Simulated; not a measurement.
# Spin Hall response of Pb

Wanted: a Wannier model of Pb with spin–orbit coupling and its spin Hall conductivity.

Main program and level: unnamed code; PBE, plane waves, spinors with spin–orbit coupling; Wannier interpolation.

## (1) Starting point

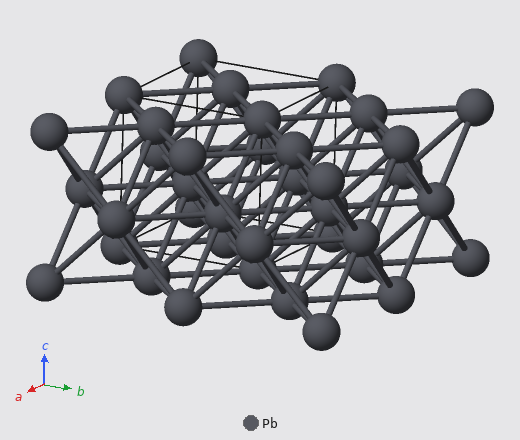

Start, viewed from a free direction; lead dark grey. 2×2×1 cells are drawn. This picture shows the conventional cell, with its axes. Some periodic images of atoms are drawn too.

The cell is taken from the Crystallography Open Database. 

## (2) Self-consistent run

A spin Hall current needs spin–orbit coupling here, so the states are spinors from the start. The run fixes the density and the energy scale for the windows of the Wannier step. A path through the zone is solved too, as a test for the model.

Input file input.yaml:

```yaml
crystal:
  lattice:
    - [0.0, 2.47502, 2.47502]
    - [2.47502, 0.0, 2.47502]
    - [2.47502, 2.47502, 0.0]
  atoms:
    - { symbol: Pb, position: [0.0, 0.0, 0.0] }
kpoints:
  mp_grid: { grid: [7, 7, 7] }
  band_path:
    path:
      - [0.0, 0.0, 0.0]
      - [0.5, 0.0, 0.5]
      - [0.625, 0.25, 0.625]
      - [0.375, 0.375, 0.75]
      - [0.0, 0.0, 0.0]
      - [0.5, 0.5, 0.5]
    npoints: 15
scf:
  occupations: { method: fermi_dirac, width: 0.05 }
  n_extra_bands: 6
  max_iter: 120
  convergence: { dr2_threshold: 1.0e-11 }
hamiltonian:
  xc: pbe
magnetization:
  noncollinear: true
  spin_orbit: true
output:
  write_bands: true
  eigenvalues: true
checkpoint:
  write: ck
basis:
  ecutwfc: "600 eV"
```

Command:

```
dft run input.yaml --threads 2 --pin off --max-ram 5120MiB --backend cpu --events-out ev --progress --plain --runs-dir out
```

Numbers of over 12 decimals in the logs are rounded to 6 here.

The log of the run:

```text
scf.n_extra_bands = 6 over 14 filled bands (N_el = 14.0): the run solves 20 bands
Engine: dft, aarch64-unknown-linux-gnu
Pseudopotentials: kind: paw_fr
Pseudopotential: Pb, paw_fr, valence charge 14, recommended cutoff 420 eV (normal), Pb.paw#standard-fr
Functional definition: PBE
  parameter kappa = 0.804
  parameter beta = 0.066725
  exchange = pbe_x(kappa = kappa, mu = beta*pi^2/3)
  correlation = pbe_c(beta = beta)
non-collinear run that drives no moment, with spin-orbit: no starting moment large enough to seed its density (crystal.atoms[].spin), no starting occupations that ask for one, no magnetisation constraint and no magnetic field, so the semilocal B_xc is pinned to zero
Crystal: 1 atoms, lattice volume = 30.323 Å³
Basis set: ecut = 600 eV, 965 PW (Γ)
Bands: 20, of which v1, the nominal top of the filled ones, is band 14 counted from 1 (13 counted from 0)
Symmetry: 48 space group operations + 48 with time reversal
Magnetic group: BNS 225.117 (UNI 1619), of the structure as read, at distance tolerance 3.1e-5 Å
k-points: 20 of 343
Projection manifold: j_resolved (fully-relativistic pseudo-atomic orbitals)
Non-local potential: Pb, projectors of the file, l = 0: 2, l = 1: 4, l = 2: 4, l = 3: 4
PAW form: soft (Blöchl's): semilocal exchange-correlation on the pseudo side does not see the compensation charge
PAW one-centre angular grid: Pb, 590 points (default); XC on 96 Gauss nodes
Initial density: superposition of atomic densities (chi_scale 0.1, normalization cell)
Initial wavefunctions: pseudopotential atomic-orbital guess
Functional: x = pbe(κ = 0.804, μ = 0.219515), c = pbe(β = 0.066725)
SCF iter   1: F=—  HF=-11945.114718 eV  |F-HF|=—  |Δ(HF+E_count)|=         —  Δρ=5.91e-3  dr2=1.57e-2  dr2_m=0.00e0 (ungated)  ethr=3.10e-3  |M|=0.00e0 ∫|m|=0.00e0 μB  |m|>n=0.0e0 m-floor=0.0e0 τ_xc=0.0e0  β_m=0.30  ⟨swp⟩=12.1  Hψ=1544  notcnv=0
preconditioner: auto → none  [insulator: Δε(μ)=0.449 eV  Ē_g=18.195 eV  σ=0.050 eV  W_gap=0.88  n_scr=8 (ndim 8)  ℏωp=25.2 eV  f_vac=0.000  D(μ)=0.31/eV (n_scr^D=0)  ε∞_Penn≈2.9]
SCF iter   2: F=—  HF=-11945.109139 eV  |F-HF|=—  |Δ(HF+E_count)|=   5.58e-3  Δρ=3.30e-3  dr2=4.78e-3  dr2_m=0.00e0 (ungated)  ethr=1.12e-4  |M|=0.00e0 ∫|m|=0.00e0 μB  |m|>n=0.0e0 m-floor=0.0e0 τ_xc=0.0e0  β_m=0.48  ⟨swp⟩=3.0  Hψ=457  notcnv=0  defer=30
SCF iter   3: F=—  HF=-11945.108192 eV  |F-HF|=—  |Δ(HF+E_count)|=   9.47e-4  Δρ=1.40e-3  dr2=3.52e-4  dr2_m=0.00e0 (ungated)  ethr=3.42e-5  |M|=0.00e0 ∫|m|=0.00e0 μB  |m|>n=0.0e0 m-floor=0.0e0 τ_xc=0.0e0  β_m=0.74  ⟨swp⟩=2.0  Hψ=368  notcnv=0  defer=30
SCF iter   4: F=—  HF=-11945.108335 eV  |F-HF|=—  |Δ(HF+E_count)|=   1.43e-4  Δρ=8.33e-4  dr2=2.64e-4  dr2_m=0.00e0 (ungated)  ethr=2.51e-6  |M|=0.00e0 ∫|m|=0.00e0 μB  |m|>n=0.0e0 m-floor=0.0e0 τ_xc=0.0e0  β_m=0.62  ⟨swp⟩=2.0  Hψ=321  notcnv=0  defer=30
SCF iter   5: F=—  HF=-11945.108228 eV  |F-HF|=—  |Δ(HF+E_count)|=   1.07e-4  Δρ=3.21e-4  dr2=3.88e-5  dr2_m=0.00e0 (ungated)  ethr=1.88e-6  |M|=0.00e0 ∫|m|=0.00e0 μB  |m|>n=0.0e0 m-floor=0.0e0 τ_xc=0.0e0  β_m=0.81  ⟨swp⟩=2.4  Hψ=329  notcnv=0  defer=30
SCF iter   6: F=—  HF=-11945.108212 eV  |F-HF|=—  |Δ(HF+E_count)|=   1.62e-5  Δρ=5.48e-5  dr2=1.12e-6  dr2_m=0.00e0 (ungated)  ethr=2.77e-7  |M|=0.00e0 ∫|m|=0.00e0 μB  |m|>n=0.0e0 m-floor=0.0e0 τ_xc=0.0e0  β_m=0.70  ⟨swp⟩=2.1  Hψ=333  notcnv=0  defer=32
SCF iter   7: F=—  HF=-11945.108212 eV  |F-HF|=—  |Δ(HF+E_count)|=   2.31e-7  Δρ=4.14e-6  dr2=4.00e-9  dr2_m=0.00e0 (ungated)  ethr=7.97e-9  |M|=0.00e0 ∫|m|=0.00e0 μB  |m|>n=0.0e0 m-floor=0.0e0 τ_xc=0.0e0  β_m=0.85  ⟨swp⟩=2.0  Hψ=322  notcnv=0  defer=32
SCF iter   8: F=-11945.108212 eV  HF=-11945.108212 eV  |F-HF|=3.64e-12  |Δ(HF+E_count)|=   2.26e-9  Δρ=1.56e-7  dr2=3.61e-12  dr2_m=0.00e0 (ungated)  ethr=1.00e-12  |M|=0.00e0 ∫|m|=0.00e0 μB  |m|>n=0.0e0 m-floor=0.0e0 τ_xc=0.0e0  ⟨swp⟩=6.7  Hψ=1024  notcnv=0
SCF 1 converged in 8 iterations: F = -11945.108212 eV  dr2 = 3.61e-12
  greatest PAW one-centre occupation: 0.977 electrons in one spin orbital (limit 2), on the Pb atom at site 0 (counted from 0), in its partial waves of l = 2
NSCF: frozen V_eff on 76 k-points
SCF converged after 8 iterations
Magnetization: |M| = 0.0000 μB,  M = (+0.0000, +0.0000, +0.0000) μB
Absolute magnetization: 0.0000 μB (∫|m|)
  site 0: m = (+0.0000, +0.0000, +0.0000) μB, |m| = 0.0000 μB  (R = 1.44 Å)
Free energy (F): -11945.108212 eV
Harris-Foulkes:  -11945.108212 eV  (|F-HF|=3.64e-12)
Internal energy: -11945.105378 eV  (E = F + TS)
E sigma→0 (E₀):  -11945.106795 eV
Entropy (-TS):   -0.002834 eV (-2.834 meV/atom)
Fermi energy:    10.782905 eV
--- Per-component energies (eV) ---
  E_band       = -35.686466
  E_kinetic    = 290.210211
  E_local      = -1016.813977  (includes V_loc(G=0)·N_el)
  E_nonlocal   = 350.347349
  E_hartree    = 404.586737
  E_xc         = -221.109879
  E_vxc        = -133.005550  (∫ρ·V_xc dr)
  E_paw        = -10445.266067  (= ΣΔE_a)
  E_vpaw       = -335.597950  (= ΣTr[D̂ρ^β])
  E_aug_tail   = 0.000003  (compensation charges beyond the density's cutoff)
  E_ewald      = -1307.059754
  E_smearing   = -0.002834  (= −TS)
  E_closure    = 0.000000  (closes the sum)
  Σ components = -11945.108212   (vs F -11945.108212, Δ=0.00e0)
--- Band table (eV; the first three rows and the last of 20) ---
  k-point 0: bands = [... 10 lower, -0.7337, -0.7337, 15.9726, 15.9726, 19.2910, 19.2910, 19.2910, 19.2910, ... 2 higher]
  k-point 1: bands = [... 10 lower, -0.3413, -0.3413, 14.3282, 14.3282, 17.2107, 17.2107, 18.7872, 18.7872, ... 2 higher]
  k-point 2: bands = [... 10 lower, 0.8231, 0.8231, 10.4919, 10.4919, 16.0818, 16.0818, 17.9610, 17.9610, ... 2 higher]
  k-point 19: bands = [... 10 lower, 4.2567, 4.2567, 8.6920, 8.6920, 9.8057, 9.8057, 12.4409, 12.4409, ... 2 higher]
```

Run time: 5.8 s. Hardware: 2 threads of Arm Neoverse V2, shared host; peak memory 0.38 GiB; 11 s of CPU time.

In the SCF lines HF is the Harris–Foulkes energy and dr2 the Hartree energy of the density residual, in eV; the loop may stop once dr2 is under the threshold and the program's other checks hold. Hψ counts applications of the Hamiltonian.

Read from the output:

```yaml
fermi_energy: 10.78 eV
```

The electronic bands at the labelled points (eV, zero at the Fermi level; # counts the bands kept):

| point | #1 | #2 | #3 | #4 | #5 | #6 |
| --- | --- | --- | --- | --- | --- | --- |
| Γ | 5.19 | 5.19 | 8.51 | 8.51 | 8.51 | 8.51 |
| X | -3.29 | -3.29 | 1.55 | 1.55 | 2.82 | 2.82 |
| U | -2.44 | -2.44 | -0.96 | -0.96 | 3.14 | 3.14 |
| K | -2.44 | -2.44 | -0.96 | -0.96 | 3.14 | 3.14 |
| Γ | 5.19 | 5.19 | 8.51 | 8.51 | 8.51 | 8.51 |
| L | -4.15 | -4.15 | 4.65 | 4.65 | 6.57 | 6.57 |

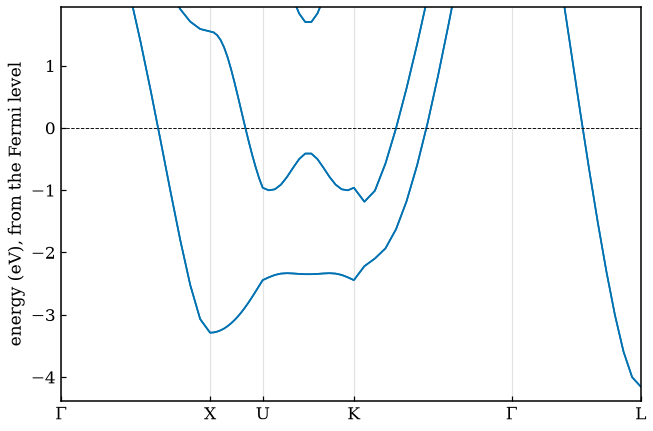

Electronic bands along the path.

The run, held to time reversal, converged; its Fermi energy lies at 10.78 eV on this program's zero.

## (3) The Wannier set

The dense sums are done on a tight-binding model made from this coarse mesh. The frozen window covers the Fermi energy, where the model has to be best; the outer window reaches high to give the trial orbitals states to project on.

Trial orbitals: Pb 6s and Pb 6p (8 spinor functions). The windows are counted from the Fermi energy of the run before: outer to 13.5 eV above it, frozen to 1.2 eV.

input.yaml, the sections that differ from step 2:

```yaml
kpoints:
  mp_grid: { grid: [7, 7, 7] }
checkpoint:
  read: ck
output:
  wannier:
    kmesh: [5, 5, 5]
    projections: [{ species: Pb, l: s, shell: 6 }, { species: Pb, l: p, shell: 6 }]
    seedname: w
    disentanglement:
      window: [-0.88, 24.29]
      frozen_window: [-0.88, 12.0]
      conv_tol: 1.0e-07
      mix: 1.0
    minimise: true
    conv_tol: 1.0e-05
    max_iter: 1500
    write_tb: true
# crystal, scf, hamiltonian, magnetization, basis: as in step 2
```

The log of the run:

```text
[...]
Crystal: 1 atoms, lattice volume = 30.323 Å³
Basis set: ecut = 600 eV, 965 PW (Γ)
Bands: 20, of which v1, the nominal top of the filled ones, is band 14 counted from 1 (13 counted from 0)
[... 1 set-up line left out ...]
[...]
k-points: 20 of 343
Projection manifold: j_resolved (fully-relativistic pseudo-atomic orbitals)
[...]
Stability of the state it starts from, as read at its close in the noncollinear treatment: not read negative (Ritz values of 1 − χ₀K, real part plus size of imaginary part, from 0.45 to 1.0, by its mixing steps under the symmetry group of the SCF that read it)
[...]
iter 1 solved again at ethr=1.32e-6 eV; its pass at ethr=3.10e-3 eV (dr2=1.85e-4 eV) is discarded
SCF iter   1: F=—  HF=-11945.108209 eV  |F-HF|=—  |Δ(HF+E_count)|=         —  Δρ=1.20e-6  dr2=2.34e-10  dr2_m=0.00e0 (ungated)  ethr=1.32e-6  |M|=0.00e0 ∫|m|=0.00e0 μB  |m|>n=0.0e0 m-floor=0.0e0 τ_xc=0.0e0  β_m=0.30  ⟨swp⟩=2.7  Hψ=2006  notcnv=0
eigensolver tolerance schedule: the retry pair's looser diagonalisation over-reported the residual by 789231.62 of it (diagonalisation noise at an unbounded share of the residual, at the tolerance the schedule requests for it); recorded, not acted on — ethr = c·dr2/N_el stays at c = 1.0e-1
[...]
SCF iter   2: F=—  HF=-11945.108212 eV  |F-HF|=—  |Δ(HF+E_count)|=   3.37e-6  Δρ=6.10e-7  dr2=7.38e-11  dr2_m=0.00e0 (ungated)  ethr=1.67e-12  |M|=0.00e0 ∫|m|=0.00e0 μB  |m|>n=0.0e0 m-floor=0.0e0 τ_xc=0.0e0  β_m=0.25  ⟨swp⟩=4.2  Hψ=551  notcnv=0
[...]
SCF iter   4: F=-11945.108212 eV  HF=-11945.108212 eV  |F-HF|=1.09e-11  |Δ(HF+E_count)|=  3.64e-12  Δρ=1.44e-7  dr2=3.58e-12  dr2_m=0.00e0 (ungated)  ethr=1.00e-12  |M|=0.00e0 ∫|m|=0.00e0 μB  |m|>n=0.0e0 m-floor=0.0e0 τ_xc=0.0e0  ⟨swp⟩=3.1  Hψ=706  notcnv=0
SCF 1 converged in 4 iterations: F = -11945.108212 eV  dr2 = 3.58e-12
[...]
NSCF: frozen V_eff on 12 k-points
the Wannier pass solved 12 of the 125 points of its mesh, and has the states at the others by symmetry: states obtained by the crystal's operations at points that were solved too leave a residual of 2.03e-13 eV (read by the count's bands and the next), within 4.76e-6 eV
[...]
SCF converged after 4 iterations
Magnetization: |M| = 0.0000 μB,  M = (+0.0000, +0.0000, +0.0000) μB
Absolute magnetization: 0.0000 μB (∫|m|)
  site 0: m = (+0.0000, +0.0000, +0.0000) μB, |m| = 0.0000 μB  (R = 1.44 Å)
Free energy (F): -11945.108212 eV
[...]
Internal energy: -11945.105378 eV  (E = F + TS)
E sigma→0 (E₀):  -11945.106795 eV
Entropy (-TS):   -0.002834 eV (-2.834 meV/atom)
Fermi energy:    10.782905 eV
[...]
--- Band table (eV; the first three rows and the last of 20) ---
  k-point 0: bands = [... 10 lower, -0.7337, -0.7337, 15.9726, 15.9726, 19.2910, 19.2910, 19.2910, 19.2910, ... 2 higher]
  k-point 1: bands = [... 10 lower, -0.3413, -0.3413, 14.3282, 14.3282, 17.2107, 17.2107, 18.7872, 18.7872, ... 2 higher]
  k-point 2: bands = [... 10 lower, 0.8231, 0.8231, 10.4919, 10.4919, 16.0818, 16.0818, 17.9610, 17.9610, ... 2 higher]
  k-point 19: bands = [... 10 lower, 4.2567, 4.2567, 8.6920, 8.6920, 9.8057, 9.8057, 12.4409, 12.4409, ... 2 higher]
Wannier search: line search 1 of at most 1500: gauge-dependent spread (as the search counts it) 6.2315987 Å², largest recent change 1.2e0 Å² and fall left 9.0e-3 Å² against conv_tol 1.0e-5 Å², 0 stops escaped
WARN: <dir> by an estimate from the overlaps, the levels of the selected subspace lie 0.020 eV from the frozen bands on average, midway between mesh points. Up to 0.02 eV counts as a good interpolation. More projections, another frozen window or a finer output.wannier.kmesh can bring them closer
```

It took 8.5 s on 2 threads; peak memory 0.46 GiB; 16 s of CPU time.

This step gave:

```
gauge-invariant spread                         : 13.31 Å²
total spread                                   : 16.60 Å²
line searches of the spread                    : 26
subspace iterations                            : 14
mean miss of frozen states between mesh points : 0.02048 eV
```

## (4) Outcome

```json
{
  "Hall conductivities": "none obtained"
}
```

In words: No Hall value is taken from this chain: it ended before the sums over the zone.

[Logs and program files are shortened in this print: banners, set-up blocks, solver, clock and traceback lines can be left out without a mark of their own.]

[Logs are printed without paths, hosts, clocks, repeated set-up lines and the standing remarks that a program may print on its own settings, such as how far it seeks lower states.]

[Hosts, paths, dates, database ids (printed as entryN), source tags and the programs' standing remarks are cut or masked in the printed files.]

[Where a cell is said to come from a database of computed structures, the database is the Materials Project.]

[Lattice constants of own cells that a recipe calls measured were typed without a cited source.]
